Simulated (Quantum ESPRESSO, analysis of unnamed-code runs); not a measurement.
## Vibrations at H_O in Na2WO4 (Fd-3m) from displaced atoms (Quantum ESPRESSO)

Aim: the highest vibrational modes at H_O in Na2WO4 (Fd-3m), charge +1, from forces under small displacements. Model: a cell of 56 host atoms with 1 O taken out and 1 H put in.

Program: Quantum ESPRESSO 7.5. Level of theory: Quantum ESPRESSO plane-wave DFT, PBEsol, GBRV 1.5 PBEsol potentials; relaxation and finite-displacement force constants of a defect supercell. Results are calculated unless marked as measured.

**1. The starting structure**

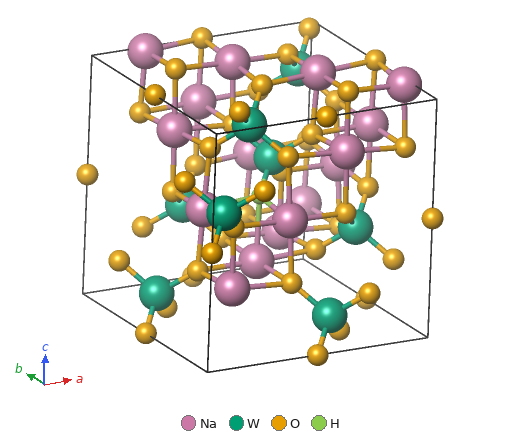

Start, viewed slightly off an axis; sodium pink, tungsten teal, oxygen orange, hydrogen green. Bonds to atoms that aren't drawn are left out. Some periodic images of atoms are drawn too.

The cell holds 56 atoms: 16 Na, 8 W, 31 O and 1 H. Cell: a = 9.115 Å, b = 9.115 Å, c = 9.115 Å, α = 90.0°, β = 90.0°, γ = 90.0°. It derives from Na2WO4. Nearest the centre at fractional (0.386, 0.386, 0.386): H53 at 0.03 Å, W24 at 1.78 Å, Na1 at 2.39 Å, Na5 at 2.40 Å, Na9 at 2.42 Å, O42 at 2.92 Å, O52 at 2.93 Å, O47 at 2.94 Å. The cell carries charge +1.

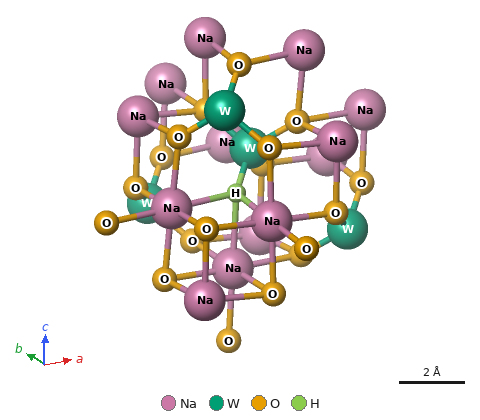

The atoms within 5 Å of the centre.

The host's cell was relaxed beforehand at this level; the supercell's shortest repeat is 9.1 Å, and it is sampled at the zone centre.

**2. Relaxation**

Harmonic modes want a structure without forces; the start is slightly displaced and has no symmetry.

File pw.in:

```
&CONTROL
  calculation = 'relax'
  prefix = 'pwscf'
  outdir = './tmp'
  pseudo_dir = './pseudo'
  tprnfor = .true.
  disk_io = 'low'
  nstep = 90
  forc_conv_thr = 0.00047
  etot_conv_thr = 0.0001
/
&SYSTEM
  ibrav = 0
  nat = 56
  ntyp = 4
  ecutwfc = 45
  ecutrho = 360
  nbnd = 229
  occupations = 'smearing'
  smearing = 'fd'
  degauss = 0.00073499
  tot_charge = 1
  nosym = .true.
/
&ELECTRONS
  conv_thr = 6d-08
  electron_maxstep = 100
  mixing_beta = 0.5
/
&IONS
  ion_dynamics = 'bfgs'
/
ATOMIC_SPECIES
Na    22.9898 na_pbesol_v1.5.uspp.F.UPF
W    183.8400 w_pbesol_v1.2.uspp.F.UPF
O     15.9990 o_pbesol_v1.2.uspp.F.UPF
H      1.0080 h_pbesol_v1.4.uspp.F.UPF
CELL_PARAMETERS angstrom
   9.1146532924    0.0000000000    0.0000000000
   0.0000000000    9.1146532924    0.0000000000
   0.0000000000    0.0000000000    9.1146532924
ATOMIC_POSITIONS crystal
Na     0.1250020245    0.3754916460    0.3745488509
Na     0.1235343515    0.8742517475    0.8733680456
Na     0.6250989784    0.3772055944    0.8741899749
Na     0.6239788834    0.8758061339    0.3755873295
Na     0.3751734804    0.1234687272    0.3749518602
Na     0.3761442616    0.6227878239    0.8742469010
Na     0.8718711546    0.1228778056    0.8719690536
Na     0.8746131101    0.6229141612    0.3754464202
Na     0.3752579655    0.3746923674    0.1208581644
Na     0.3741134722    0.8749201819    0.6251864728
Na     0.8724818530    0.3742137606    0.6233896495
Na     0.8736688952    0.8767459226    0.1236710388
Na     0.1249464790    0.1264554419    0.1240395678
Na     0.1248161719    0.6251817910    0.6251049658
Na     0.6229839236    0.1251253041    0.6272362180
Na     0.6224538614    0.6264142875    0.1251964211
W      0.2489443311    0.2532920888    0.7512544521
W      0.2480263283    0.7501226315    0.2509490590
W      0.7496893209    0.2511238666    0.2498905323
W      0.7510980904    0.7523673790    0.7488880615
W      0.0003343055   -0.0007624660    0.5002094458
W     -0.0019537680    0.4990466424   -0.0003228800
W      0.5014790972    0.0018846938   -0.0021781319
W      0.4986922557    0.5010646100    0.4967210715
O      0.3628568239    0.1362208264    0.6384496033
O      0.3647536164    0.6358424360    0.1357743657
O      0.8632073163    0.1388882066    0.1356765303
O      0.8631192960    0.6369611881    0.6361821796
O      0.1360562607    0.3617856412    0.6363619708
O      0.1356509293    0.8655381617    0.1374557205
O      0.6363411985    0.3647190191    0.1358216078
O      0.6381124178    0.8636101772    0.6373410050
O      0.1342565066    0.1369514636    0.8608407830
O      0.1330313875    0.6358798536    0.3621380509
O      0.6366509137    0.1400751314    0.3622502951
O      0.6353541067    0.6367189653    0.8644304161
O      0.3633287515    0.3632801634    0.8647751077
O      0.3644746762    0.8619179413    0.3634887545
O      0.8636771349    0.3618836962    0.3640466809
O      0.8622071229    0.8652187951    0.8639362656
O      0.3865279085    0.1126464120    0.1134238719
O      0.3830932423    0.6117571092    0.6142161944
O      0.8828779504    0.1150123333    0.6107455144
O      0.8876263025    0.6122276324    0.1149010552
O      0.1138345749    0.3838517649    0.1156747945
O      0.1159916882    0.8862726415    0.6131682838
O      0.6133559750    0.3847761269    0.6154270143
O      0.6127256301    0.8862966926    0.1123135391
O      0.1125887388    0.1115163139    0.3884496977
O      0.1133654861    0.6152086871    0.8864028650
O      0.6124762873    0.1130814418    0.8854589635
O      0.6136321666    0.6130014910    0.3858873550
H      0.3841122141    0.3850531090    0.3891030219
O      0.3852762871    0.8846462128    0.8869360752
O      0.8886968869    0.3839880465    0.8860377719
O      0.8853407668    0.8834828240    0.3875904068
K_POINTS gamma
```

Run with:

```bash
OMP_NUM_THREADS=1 mpirun -n 4 pw.x -in pw.in > pw.out
```

The log of the run:

```text
[shortened: banners, details of potentials and solvers, and blank lines are left out]
     gamma-point specific algorithms are used
     one sub-group per band group will be used
     scalapack distributed-memory algorithm (size of sub-group:  2*  2 procs)
     bravais-lattice index     =            0
     lattice parameter (alat)  =      17.2242  a.u.
     unit-cell volume          =    5109.9548 (a.u.)^3
     number of atoms/cell      =           56
     number of atomic types    =            4
     number of electrons       =       442.00
     number of Kohn-Sham states=          229
     kinetic-energy cutoff     =      45.0000  Ry
     charge density cutoff     =     360.0000  Ry
     scf convergence threshold =      6.0E-08
     mixing beta               =       0.5000
     number of iterations used =            8  plain     mixing
     energy convergence thresh.=      1.0E-04
     force convergence thresh. =      4.7E-04
     Exchange-correlation= SLA  PW   PSX  PSC
                           (   1   4  10   8   0   0   0)
     nstep                     =           90
     crystal axes: (cart. coord. in units of alat)
               a(1) = (   1.000000   0.000000   0.000000 )
               a(2) = (   0.000000   1.000000   0.000000 )
               a(3) = (   0.000000   0.000000   1.000000 )
     PseudoPot. # 1 for Na read from file:
     na_pbesol_v1.5.uspp.F.UPF
     Pseudo is Ultrasoft, Zval =  9.0
[...]
PseudoPot. # 2 for W  read from file:
     w_pbesol_v1.2.uspp.F.UPF
     Pseudo is Ultrasoft + core correction, Zval = 14.0
[...]
PseudoPot. # 3 for O  read from file:
     o_pbesol_v1.2.uspp.F.UPF
     Pseudo is Ultrasoft + core correction, Zval =  6.0
[...]
PseudoPot. # 4 for H  read from file:
     h_pbesol_v1.4.uspp.F.UPF
     Pseudo is Ultrasoft, Zval =  1.0
     atomic species   valence    mass     pseudopotential
     Na                9.00    22.98980     Na( 1.00)
     W                14.00   183.84000     W ( 1.00)
     O                 6.00    15.99900     O ( 1.00)
     H                 1.00     1.00800     H ( 1.00)
     No symmetry found
     site n.     atom                  positions (alat units)
         1        Na     tau(   1) = (   0.1250020   0.3754916   0.3745489  )
         2        Na     tau(   2) = (   0.1235344   0.8742517   0.8733680  )
         3        Na     tau(   3) = (   0.6250990   0.3772056   0.8741900  )
         4        Na     tau(   4) = (   0.6239789   0.8758061   0.3755873  )
[...]
number of k points=     1  Fermi-Dirac smearing, width (Ry)=  0.0007
                       cart. coord. in units 2pi/alat
        k(    1) = (   0.0000000   0.0000000   0.0000000), wk =   2.0000000
     Dense  grid:   294841 G-vectors     FFT dimensions: ( 108, 108, 108)
     Smooth grid:   104173 G-vectors     FFT dimensions: (  75,  75,  75)
     Check: negative core charge=   -0.000001
     starting charge     442.0946, renormalised to     442.0000
     Self-consistent Calculation
     iteration #  1     ecut=    45.00 Ry     beta= 0.50
     total energy              =   -3790.54800623 Ry
     estimated scf accuracy    <      20.91396659 Ry
     iteration #  2     ecut=    45.00 Ry     beta= 0.50
     total energy              =   -3793.20012341 Ry
     estimated scf accuracy    <      37.10253806 Ry
     iteration #  3     ecut=    45.00 Ry     beta= 0.50
     total energy              =   -3799.37980682 Ry
     estimated scf accuracy    <       0.85065000 Ry
[...]
estimated scf accuracy    <       0.02387479 Ry
     iteration #  9     ecut=    45.00 Ry     beta= 0.50
     total energy              =   -3799.58960884 Ry
     estimated scf accuracy    <       0.00189644 Ry
     iteration # 10     ecut=    45.00 Ry     beta= 0.50
     total energy              =   -3799.58988486 Ry
     estimated scf accuracy    <       0.00024612 Ry
[... 262 further cycles ...]
     iteration #  8     ecut=    45.00 Ry     beta= 0.50
     End of self-consistent calculation
          k = 0.0000 0.0000 0.0000 ( 13001 PWs)   bands (ev):
   -69.4081 -68.7008 -68.7006 -68.6997 -68.6511 -68.6510 -68.6510 -68.6312
   -43.9624 -43.9603 -43.9592 -43.8019 -43.7876 -43.7863 -43.7852 -43.7762
   -43.7754 -43.7746 -43.7733 -43.7725 -43.7715 -43.7295 -43.7258 -43.7254
   -33.9449 -33.9439 -33.6568 -33.1592 -33.1589 -33.1580 -33.1533 -33.1529
[...]
the Fermi energy is     4.6298 ev
!    total energy              =   -3799.64901045 Ry
     estimated scf accuracy    <          2.3E-10 Ry
     smearing contrib. (-TS)   =       0.00000000 Ry
     internal energy E=F+TS    =   -3799.64901045 Ry
     The total energy is F=E-TS. E is the sum of the following terms:
     one-electron contribution =   -1943.83108872 Ry
     hartree contribution      =    1136.48887590 Ry
     xc contribution           =    -776.80229148 Ry
     ewald contribution        =   -2215.50450616 Ry
     convergence has been achieved in   8 iterations
     Forces acting on atoms (cartesian axes, Ry/au):
     atom    1 type  1   force =     0.00021881    0.00004641    0.00002302
     atom    2 type  1   force =    -0.00010484    0.00004681    0.00012484
     atom    3 type  1   force =     0.00002251   -0.00001262    0.00010802
     atom    4 type  1   force =     0.00009097    0.00004405   -0.00002918
[...]
Total force =     0.002336     Total SCF correction =     0.000060
     Energy error            =      9.1E-06 Ry
     Gradient error          =      8.7E-04 Ry/Bohr
     number of scf cycles    =  29
     number of bfgs steps    =  28
     energy             old  =   -3799.6490013357 Ry
     energy             new  =   -3799.6490104529 Ry
     CASE: energy            _new < energy            _old
     new trust radius        =       0.0045614423 bohr
     new conv_thr            =       0.0000000006 Ry
ATOMIC_POSITIONS (crystal)
Na               0.1045737982        0.3701195160        0.3700016969
Na               0.1239638656        0.8749142309        0.8747419839
Na               0.6276557446        0.3744928022        0.8803038051
Na               0.6276194211        0.8803941692        0.3744284711
[...]
Check: negative core charge=   -0.000001
     Self-consistent Calculation
     iteration #  1     ecut=    45.00 Ry     beta= 0.50
     total energy              =   -3799.64901611 Ry
     estimated scf accuracy    <       0.00000880 Ry
     iteration #  2     ecut=    45.00 Ry     beta= 0.50
     total energy              =   -3799.64901688 Ry
     estimated scf accuracy    <       0.00000253 Ry
     iteration #  3     ecut=    45.00 Ry     beta= 0.50
     total energy              =   -3799.64901744 Ry
     estimated scf accuracy    <       0.00000130 Ry
[...]
estimated scf accuracy    <          3.3E-09 Ry
     iteration #  7     ecut=    45.00 Ry     beta= 0.50
     total energy              =   -3799.64901765 Ry
     estimated scf accuracy    <          2.6E-09 Ry
     iteration #  8     ecut=    45.00 Ry     beta= 0.50
     total energy              =   -3799.64901765 Ry
     estimated scf accuracy    <          9.0E-10 Ry
     iteration #  9     ecut=    45.00 Ry     beta= 0.50
     End of self-consistent calculation
          k = 0.0000 0.0000 0.0000 ( 13001 PWs)   bands (ev):
   -69.4078 -68.7006 -68.7004 -68.7004 -68.6512 -68.6506 -68.6505 -68.6310
   -43.9606 -43.9588 -43.9584 -43.8009 -43.7881 -43.7871 -43.7862 -43.7763
   -43.7758 -43.7754 -43.7735 -43.7731 -43.7722 -43.7298 -43.7261 -43.7255
   -33.9450 -33.9445 -33.6570 -33.1588 -33.1587 -33.1584 -33.1530 -33.1526
[...]
the Fermi energy is     4.6299 ev
!    total energy              =   -3799.64901765 Ry
     estimated scf accuracy    <          9.6E-11 Ry
     smearing contrib. (-TS)   =       0.00000000 Ry
     internal energy E=F+TS    =   -3799.64901765 Ry
     The total energy is F=E-TS. E is the sum of the following terms:
     one-electron contribution =   -1943.82143332 Ry
     hartree contribution      =    1136.48432293 Ry
     xc contribution           =    -776.80274099 Ry
     ewald contribution        =   -2215.50916627 Ry
     convergence has been achieved in   9 iterations
     Forces acting on atoms (cartesian axes, Ry/au):
     atom    1 type  1   force =     0.00019500    0.00002325   -0.00001778
     atom    2 type  1   force =    -0.00002656   -0.00001244    0.00001470
     atom    3 type  1   force =    -0.00005496    0.00003249    0.00010598
     atom    4 type  1   force =    -0.00001174    0.00007376    0.00003155
[...]
Total force =     0.001517     Total SCF correction =     0.000034
     Energy error            =      7.2E-06 Ry
     Gradient error          =      3.9E-04 Ry/Bohr
     bfgs converged in  30 scf cycles and  29 bfgs steps
     (criteria: energy <  1.0E-04 Ry, force <  4.7E-04 Ry/Bohr)
     End of BFGS Geometry Optimization
     Final energy             =   -3799.6490176535 Ry
Begin final coordinates
ATOMIC_POSITIONS (crystal)
Na               0.1045737982        0.3701195160        0.3700016969
Na               0.1239638656        0.8749142309        0.8747419839
Na               0.6276557446        0.3744928022        0.8803038051
Na               0.6276194211        0.8803941692        0.3744284711
[...]
End final coordinates
   JOB DONE.
```

Wall time 22 min (4 MPI ranks of Intel Xeon Platinum 8488C (Sapphire Rapids), shared host); peak memory 2.5 GiB.

Relaxation path (22 of 30):

```csv
step,energy less that of the first step (eV)
0,0.0000
1,-0.2857
3,-0.5812
4,-0.6485
6,-0.7257
7,-0.7428
8,-0.7551
10,-0.7777
11,-0.7829
12,-0.7855
14,-0.7913
15,-0.7942
17,-0.7960
18,-0.7970
19,-0.7985
21,-0.8003
22,-0.8012
23,-0.8020
25,-0.8031
26,-0.8032
28,-0.8034
29,-0.8035
```

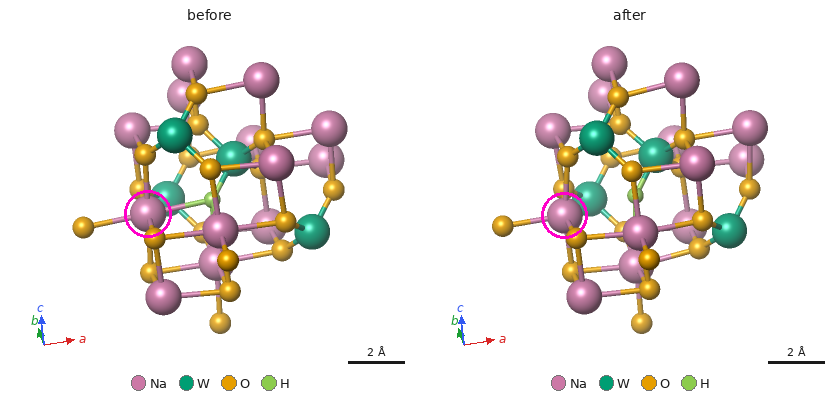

Before and after: the atoms that start within 5 Å of the centre. Na1, which moves most, is ringed if it is among them.

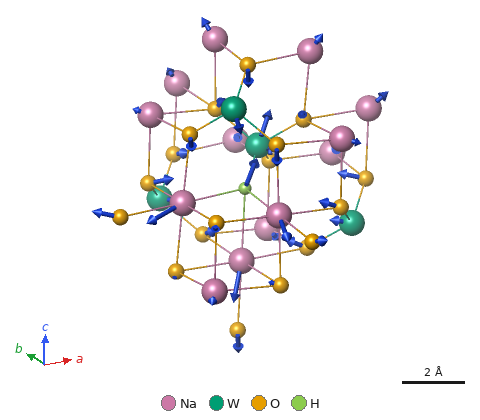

Displacements in the relaxation near the centre, exaggerated; the longest in the cell stands for 0.20 Å.

The atoms that moved most (Å):

```csv
atom,dx,dy,dz,length
Na1,-0.186,-0.049,-0.041,0.197
H53,0.123,0.120,0.081,0.190
Na5,-0.051,-0.166,-0.045,0.179
Na9,-0.052,-0.041,-0.144,0.158
W24,0.084,0.066,0.105,0.150
O25,0.028,0.040,-0.107,0.117
O37,0.027,0.033,-0.108,0.116
O39,-0.102,0.045,0.024,0.114
```

From the first step to the last the energy fell by 0.804 eV, and the largest move was 0.20 Å (Na1).

**3. Displaced atoms**

Forces at +u and −u give one row of force constants by a central difference; the threshold is tighter, since small differences of forces are read.

5 atoms, the light atom and those nearest to it (Na1, Na5, Na9, W24 and H53) are moved by ±0.015 Å along x, y and z, one at a time: 30 runs. The first:

File pw.in:

```
&CONTROL
  calculation = 'scf'
  prefix = 'pwscf'
  outdir = './tmp'
  pseudo_dir = './pseudo'
  tprnfor = .true.
  disk_io = 'low'
/
&SYSTEM
  ibrav = 0
  nat = 56
  ntyp = 4
  ecutwfc = 45
  ecutrho = 360
  nbnd = 229
  occupations = 'smearing'
  smearing = 'fd'
  degauss = 0.00073499
  tot_charge = 1
  nosym = .true.
/
&ELECTRONS
  conv_thr = 1d-09
  electron_maxstep = 100
  mixing_beta = 0.5
  startingpot = 'file'
  startingwfc = 'file'
/
ATOMIC_SPECIES
Na    22.9898 na_pbesol_v1.5.uspp.F.UPF
W    183.8400 w_pbesol_v1.2.uspp.F.UPF
O     15.9990 o_pbesol_v1.2.uspp.F.UPF
H      1.0080 h_pbesol_v1.4.uspp.F.UPF
CELL_PARAMETERS angstrom
   9.1146532924    0.0000000000    0.0000000000
   0.0000000000    9.1146532924    0.0000000000
   0.0000000000    0.0000000000    9.1146532924
ATOMIC_POSITIONS crystal
Na     0.1062194999    0.3701195160    0.3700016969
Na     0.1239638656    0.8749142309    0.8747419839
[... 2 atom lines left out ...]
Na     0.3696284160    0.1052554045    0.3700527210
[... 3 atom lines left out ...]
Na     0.3695845277    0.3701437103    0.1050701877
[... 14 atom lines left out ...]
W      0.5079067579    0.5083603395    0.5082414967
[... 22 atom lines left out ...]
O      0.6157276297    0.3902202330    0.6161043000
[... 5 atom lines left out ...]
H      0.3976249589    0.3982032030    0.3980329110
[... 2 atom lines left out ...]
O      0.8863569743    0.8869841895    0.3851788570
K_POINTS gamma
```

The log of the run:

```text
[shortened: banners, details of potentials and solvers, and blank lines are left out]
[banner, memory and clock lines left out]
     gamma-point specific algorithms are used
     one sub-group per band group will be used
     bravais-lattice index     =            0
     lattice parameter (alat)  =      17.2242  a.u.
     unit-cell volume          =    5109.9548 (a.u.)^3
     number of atoms/cell      =           56
     number of atomic types    =            4
     number of electrons       =       442.00
     number of Kohn-Sham states=          229
     kinetic-energy cutoff     =      45.0000  Ry
     charge density cutoff     =     360.0000  Ry
     scf convergence threshold =      1.0E-09
     mixing beta               =       0.5000
     number of iterations used =            8  plain     mixing
     Exchange-correlation= SLA  PW   PSX  PSC
                           (   1   4  10   8   0   0   0)
     crystal axes: (cart. coord. in units of alat)
[...]
Check: negative core charge=   -0.000001
     The initial density is read from file :
     ./tmp/pwscf.save/charge-density
     Self-consistent Calculation
     iteration #  1     ecut=    45.00 Ry     beta= 0.50
     total energy              =   -3799.64949848 Ry
     estimated scf accuracy    <       0.07509276 Ry
     iteration #  2     ecut=    45.00 Ry     beta= 0.50
[...]
total energy              =   -3799.64899646 Ry
     estimated scf accuracy    <          8.0E-09 Ry
     iteration # 13     ecut=    45.00 Ry     beta= 0.50
[...]
k = 0.0000 0.0000 0.0000 ( 13001 PWs)   bands (ev):
   -69.4110 -68.7018 -68.7018 -68.6950 -68.6510 -68.6507 -68.6500 -68.6305
[...]
the Fermi energy is     4.6297 ev
!    total energy              =   -3799.64899646 Ry
     estimated scf accuracy    <          8.3E-10 Ry
[...]
convergence has been achieved in  13 iterations
     Forces acting on atoms (cartesian axes, Ry/au):
     atom    1 type  1   force =    -0.00167644    0.00015911    0.00011838
[...]
Total force =     0.002519     Total SCF correction =     0.000094
```

Wall time 53 s (4 MPI ranks); peak memory 2.5 GiB; 3.5 min of CPU time.

Force on H53 when it is itself moved (eV/Å):

```csv
move,Fx,Fy,Fz
−x,0.0878,0.0627,0.0632
+x,-0.0785,-0.0570,-0.0566
−y,0.0637,0.0867,0.0631
+y,-0.0560,-0.0794,-0.0565
−z,0.0638,0.0627,0.0872
+z,-0.0560,-0.0570,-0.0790
```

The 30 runs took 29 min together.

**4. The modes**

The force constants among the moved atoms are symmetrised, corrected on the diagonal by the sum over all atoms, weighted by the masses and diagonalised.

Frequencies (cm⁻¹): 177, 186, 186, 197, 201, 209, 209, 219, 219, 237, 317, 317, 651, 651, 1916.

The highest, neighbours within 1.3 cm⁻¹ together:

```csv
mode (cm⁻¹),modes,mostly on,share
1916,1,H53,0.99
651,2,H53,0.98
317,2,W24,0.98
237,1,3 Na atoms,1.00
219,2,3 Na atoms,1.00
209,2,3 Na atoms,1.00
201,1,3 Na atoms,0.99
197,1,3 Na atoms,1.00
```

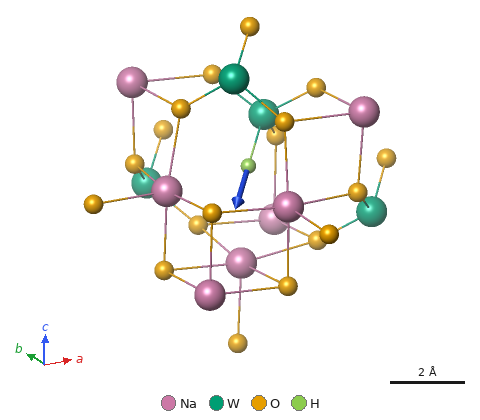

Displacements in the mode at 1916 cm⁻¹; arrows are exaggerated.

With one mass changed (modes that lie mostly on that atom and can be followed):

```csv
atom,new mass (u),mode (cm⁻¹),with the new mass (cm⁻¹),old over new
H53,2.014,1916,1360,1.409
H53,2.014,651,466,1.398
H53,2.014,651,466,1.397
```

**5. Results**

- atoms displaced: 5
- highest modes: 1916, 651 (2 modes), 317 (2 modes), 237 cm⁻¹
- highest mode lies on: H53, share 0.99

What this shows: The highest mode lies at 1916 cm⁻¹, with a share of 0.99 on H53. In the relaxed cell the nearest neighbours of H53 are W24 at 1.74 Å, Na5 at 2.69 Å and Na9 at 2.69 Å. A mass of 2.01 u on H53 moves the 1916 cm⁻¹ mode to 1360 cm⁻¹, a ratio of 1.409 against 1.414 for the atom alone on a fixed wall. The host's spectrum isn't part of this session; modes inside it are discrete here only because the other atoms are held. The runs told in this session's steps took 51 min of wall time together, on 4 MPI ranks. Limits: harmonic modes at zero temperature, one cell at the zone centre, and PBEsol's own bond lengths, which move frequencies by a few per cent; hydrogen in a bridge or a short hydrogen bond is strongly anharmonic, and modes on the outer displaced atoms depend on the cut.

[Logs are printed without paths, hosts, clocks, repeated set-up lines and the standing remarks that a program may print on its own settings, such as how far it seeks lower states.]

[Hosts, paths, dates, database ids (printed as entryN), source tags and the programs' standing remarks are cut or masked in the printed files.]
